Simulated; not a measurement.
# Single-point calculation of WS₂

WS₂ (R3m, 3 atoms in the cell), computed with DFT PBEsol, scalar-relativistic, plane waves, PAW, PAW set soft_1, no spin polarisation.

The structure derives from an entry of the Crystallography Open Database.

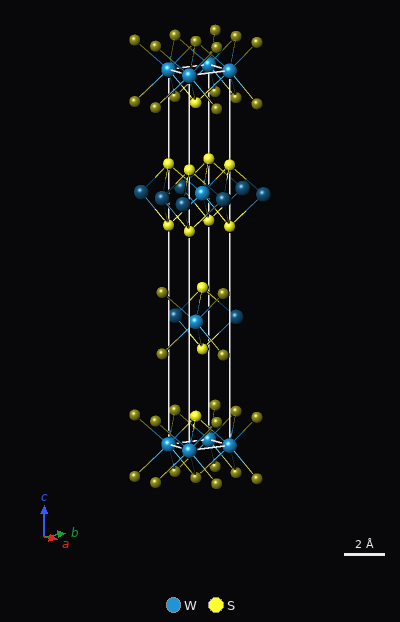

Fig. 1: The input geometry (ball-and-stick view of the cell 3 times as large as that of the calculation, set on its symmetry axes, seen slightly off an axis; neighbours outside the cell are drawn fainter).

Input file:
```yaml
crystal:
  lattice:
    - [1.5738881157, 0.9086847272, 6.3693007791]
    - [-1.5738881157, 0.9086847272, 6.3693007791]
    - [0.0, -1.8173694545, 6.3693007791]
  atoms:
    - { symbol: W, position: [0.9993284076, 0.9993284076, 0.9993284076] }
    - { symbol: S, position: [0.7479788991, 0.7479788991, 0.7479788991] }
    - { symbol: S, position: [0.5839926933, 0.5839926933, 0.5839926933] }
basis:
  ecutwfc: 420
kpoints:
  mp_grid: { grid: [12, 12, 12] }
hamiltonian:
  xc: pbesol
  pseudopotentials: { kind: paw, paw: { folder: soft_1 } }
scf:
  occupations: { method: gaussian, width: 0.05 }
output:
  forces: true
  stress: true
  eigenvalues: true
  write_density: true
  write_potential: true
  elf: true
  volumetric_format: npy
```

Launched with:
```bash
dft run input.yaml --threads 1 --pin off --max-ram 2048MiB --backend cpu --events-out ev --progress --plain --runs-dir out
```

Output:
```
Warning: [file] the record states the generating functional pbe (its physics header spells it `PBE`), which answers neither for hamiltonian.xc's functional nor for the pbesol family's — results may be inconsistent (PPs are generated against a specific XC)
Warning: [file] the record states the generating functional pbe (its physics header spells it `PBE`), which answers neither for hamiltonian.xc's functional nor for the pbesol family's — results may be inconsistent (PPs are generated against a specific XC)
basis.fft_grid_basis auto: the FFT boxes are laid along the combinations [[1, -1, 0], [0, 1, 0], [0, -1, 1]] of the cell's own vectors, 3.148, 6.624 and 3.148 Å long. The dense box has 24×45×24 points. Along the cell's own vectors, as sized, it would have 45×45×45, 3.52 times as many. Of the 6 symmetry operations that the crystal satisfies within crystal.symmetry.tolerance (time reversal apart; of a slab, those that keep its plane) the dense box along the cell's own vectors carries 6, and the one as laid loses 4 of those. basis.fft_grid_basis: typed keeps the cell's own vectors: state it where this run's energies or levels are differenced outside the engine with another run's, or held beside a run that keeps those vectors. Those combinations have planes normal to reciprocal vector 3, as the cell's own vectors have. Each planar average written beside output.write_density, output.write_potential has a row for each plane of the box: 24. The volumetric files lie along those combinations, not along the cell's own vectors: a cube or XSF file states them, and fields.json those of NumPy files.
Engine: dft, x86_64-unknown-linux-gnu
Pseudopotentials: kind: paw
Pseudopotential: W, paw, valence charge 14, recommended cutoff 420 eV (normal), [file]
Pseudopotential: S, paw, valence charge 6, recommended cutoff 420 eV (normal), [file]
Functional definition: PBEsol
  exchange = pbesol_x
  correlation = pbesol_c
Crystal: 3 atoms, lattice volume = 54.655 Å³
Basis set: ecut = 420 eV, 1047 PW (Γ), FFT grids on a1−a2, a2, −a2+a3, exchange–correlation on 48×90×48 points (8 copies of the dense FFT grid, shifted against one another)
Bands: 17, of which v1, the nominal top of the filled ones, is band 13 counted from 1 (12 counted from 0)
Symmetry: 6 space group operations
Space group: R3m (ITA 160), of the structure as read, at distance tolerance 3.8e-5 Å
k-points: 189 of 1728 (time reversal used)
Non-local potential: W, projectors of the file, l = 0: 3, l = 1: 2, l = 2: 2, l = 3: 1
Non-local potential: S, projectors of the file, l = 0: 2, l = 1: 2, l = 2: 1
PAW form: soft (Blöchl's): semilocal exchange-correlation on the pseudo side does not see the compensation charge
PAW frozen core: W, regenerated for the run's functional, and the local potential with it (the file was generated under x = pbe(κ = 0.804, μ = 0.2195149727645171), c = pbe(β = 0.06672455060314922))
PAW frozen core: S, regenerated for the run's functional, and the local potential with it (the file was generated under x = pbe(κ = 0.804, μ = 0.2195149727645171), c = pbe(β = 0.06672455060314922))
PAW one-centre angular grid: W, 590 points (default); XC on 64 Gauss nodes
PAW one-centre angular grid: S, 110 points (default); XC on 64 Gauss nodes
Initial density: superposition of atomic densities (chi_scale 0.1, normalization cell, long waves kept (reshape's long-wave potential 0.04 eV rms))
Initial wavefunctions: pseudopotential atomic-orbital guess
Functional: x = pbesol(κ = 0.804, μ = 0.12345679012345678), c = pbesol(β = 0.046)
SCF iter   1: F=—  HF=-12030.569165 eV  |F-HF|=—  |Δ(HF+E_count)|=         —  Δρ=4.03e-2  dr2=1.63e0  ethr=3.10e-3  ⟨swp⟩=6.3  Hψ=19856  notcnv=0
preconditioner: auto → none  [insulator: Δε(μ)=1.000 eV  Ē_g=8.975 eV  σ=0.050 eV  W_gap=1.00  n_scr=16 (ndim 8)  ℏωp=21.3 eV  f_vac=0.007  D(μ)=0.00/eV (n_scr^D=0)  ε∞_Penn≈6.6]
SCF iter   2: F=—  HF=-12030.137905 eV  |F-HF|=—  |Δ(HF+E_count)|=   4.31e-1  Δρ=1.75e-2  dr2=2.05e-1  ethr=3.10e-3  ⟨swp⟩=3.1  Hψ=7333  notcnv=0
SCF iter   3: F=—  HF=-12030.097234 eV  |F-HF|=—  |Δ(HF+E_count)|=   4.07e-2  Δρ=9.22e-3  dr2=2.44e-2  ethr=7.89e-4  ⟨swp⟩=2.8  Hψ=5260  notcnv=0
SCF iter   4: F=—  HF=-12030.091882 eV  |F-HF|=—  |Δ(HF+E_count)|=   5.35e-3  Δρ=1.04e-3  dr2=8.50e-4  ethr=9.39e-5  ⟨swp⟩=2.5  Hψ=5116  notcnv=0
SCF iter   5: F=—  HF=-12030.091782 eV  |F-HF|=—  |Δ(HF+E_count)|=   9.94e-5  Δρ=1.56e-4  dr2=1.19e-5  ethr=3.27e-6  ⟨swp⟩=2.4  Hψ=5046  notcnv=0
SCF iter   6: F=—  HF=-12030.091793 eV  |F-HF|=—  |Δ(HF+E_count)|=   1.09e-5  Δρ=3.38e-5  dr2=2.56e-7  ethr=4.59e-8  ⟨swp⟩=2.6  Hψ=6002  notcnv=0
SCF iter   7: F=-12030.091793 eV  HF=-12030.091793 eV  |F-HF|=8.95e-10  |Δ(HF+E_count)|=   8.44e-8  Δρ=7.10e-6  dr2=2.08e-8  ethr=3.85e-10  ⟨swp⟩=12.8  Hψ=27136  notcnv=0
SCF 1 converged in 7 iterations: F = -12030.091793 eV  dr2 = 2.08e-8
  greatest PAW one-centre occupation: 0.999 electrons in one spin orbital (limit 2), on the W atom at site 0 (counted from 0), in its partial waves of l = 0
SCF converged after 7 iterations
Free energy (F): -12030.091793 eV
Harris-Foulkes:  -12030.091793 eV  (|F-HF|=8.95e-10)
Internal energy: -12030.091793 eV  (E = F + TS)
E sigma→0 (E₀):  -12030.091793 eV
Fermi energy:    11.578252 eV
--- Per-component energies (eV) ---
  E_band       = -201.898844
  E_kinetic    = 634.952861
  E_local      = -1856.505229  (includes V_loc(G=0)·N_el)
  E_nonlocal   = 46.853869
  E_hartree    = 776.944246
  E_xc         = -442.852427
  E_vxc        = -397.533959  (∫ρ·V_xc dr)
  E_paw        = -9635.708845  (= ΣΔE_a)
  E_vpaw       = -183.551386  (= ΣTr[D̂ρ^β])
  E_aug_tail   = 0.000155  (compensation charges beyond the density's cutoff)
  E_ewald      = -1554.122180
  E_core_change = 0.345757  (= ΣΔE_core)
  E_smearing   = -0.000000  (= −TS)
  E_closure    = 0.000000  (closes the sum)
  Σ components = -12030.091793   (vs F -12030.091793, Δ=0.00e0)
--- Forces (eV/Å), atoms counted from 1 ---
  atom   1  W      0.00000000    -0.00000000     0.00016808
  atom   2  S     -0.00000000     0.00000000    -0.00055823
  atom   3  S     -0.00000000    -0.00000000     0.00039279
  max |Σ_I F_I| component: 2.64e-6 eV/Å
--- Stress (GPa, compression-positive) ---
       -0.021887       0.000000      -0.000000
        0.000000      -0.021887      -0.000000
       -0.000000      -0.000000       0.013812
  P = ⅓ Tr σ = -0.0100 GPa (-0.100 kbar)
--- Band table (eV; the first three rows and the last of 189) ---
  k-point 0: bands = ["-63.3914", "-27.6768", "-27.4798", "-27.4798", "-4.5030", "-2.5844", "3.5604", "7.6191", "7.6191", "8.8862", "8.8862", "9.3370", "9.8792", "13.4186", "13.4186", "13.6771", "13.6771"]
  k-point 1: bands = ["-63.3901", "-27.6721", "-27.5060", "-27.4859", "-4.3812", "-2.5466", "3.7086", "7.3120", "7.7393", "8.3391", "8.6953", "9.5798", "9.9249", "13.2771", "13.3687", "13.5619", "13.6481"]
  k-point 2: bands = ["-63.3865", "-27.6591", "-27.5768", "-27.5023", "-4.0332", "-2.4387", "4.1114", "6.6020", "7.5301", "8.0715", "8.2530", "9.5173", "9.8676", "12.6520", "13.3424", "13.5138", "14.1328"]
  k-point 188: bands = ["-63.3914", "-27.6769", "-27.4798", "-27.4798", "-4.3538", "-2.8800", "4.3505", "7.4116", "7.6094", "7.6094", "8.9068", "8.9068", "11.0064", "13.4803", "13.4803", "13.5855", "13.5855"]
```

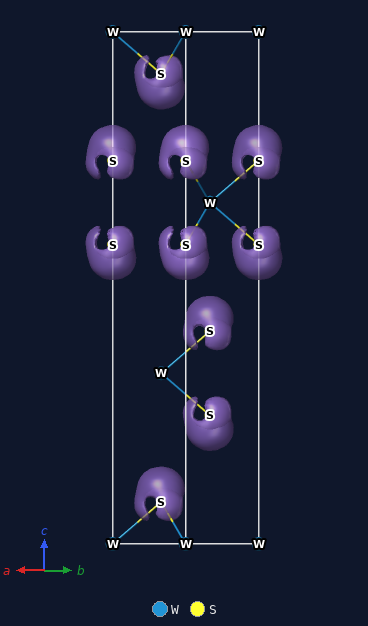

Fig. 2: Isosurface of the electron localisation function at 0.8 (purple), seen along [110]. Only the valence region is drawn (cores and ρ < 0.01 e/Å³ removed). Sticks mark near contacts. The outline is the cell set on symmetry axes. Profiles from the grid: W–S (2.40 Å): the ELF is about 0.50 at the midpoint. The fields are those of the smooth PAW valence density.

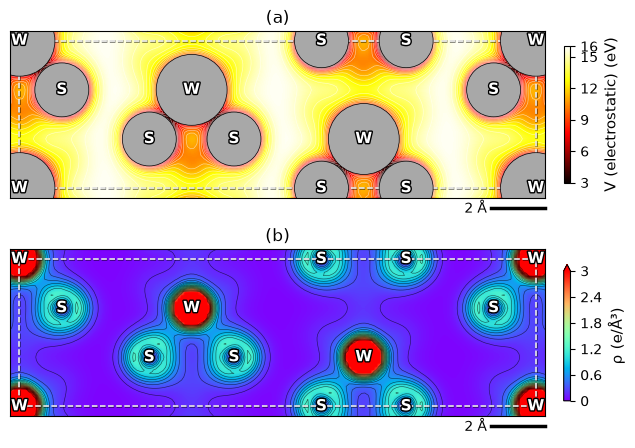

Fig. 3: (a) electrostatic potential energy of an electron; (b) valence electron density on the (110) plane of the conventional cell. Grey discs, where drawn, cover atomic cores. W–S (2.40 Å): ρ at the midpoint is about 0.64 e/Å³. Away from the nuclei the density in this plane falls to 0.01 e/Å³ at its lowest. Outside the cores the potential energy rises away from the atoms and is highest about 2.4 Å from the nearest atoms; outside the discs it spans about 12 eV, and its zero is arbitrary.

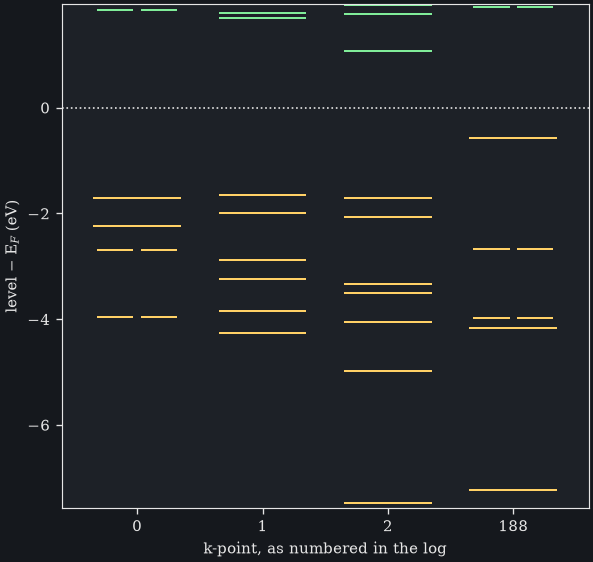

Fig. 4: Kohn–Sham levels near the Fermi level (dotted) at the few k-points that the log prints; levels within 0.02 eV of each other stand side by side. Among these points the highest filled and lowest empty levels are 1.65 eV apart; the gap on the full mesh, 1.15 eV, has an edge at a point that isn't printed.

Key numbers:

| quantity | value |
| --- | --- |
| outcome | converged |
| space group (tolerance 0.01 Å) | R3m (160) |
| electrons treated | 26 |
| free energy | −12030.0918 eV |
| Fermi energy | 11.578 eV |
| gap on the k-point mesh | 1.15 eV |
| pressure | −0.01 GPa |
| largest force (length of the vector) | 0.001 eV/Å |
| hardware | 1 thread of Intel Xeon @ 2.50GHz (Skylake/Cascade Lake), 32 GiB of memory available, shared host |
| wall time | 23 s |
| peak memory | 0.51 GiB |

Remarks:

Warnings of the run: the PAW datasets were made with another functional. Spin–orbit coupling is left out, which matters for W.
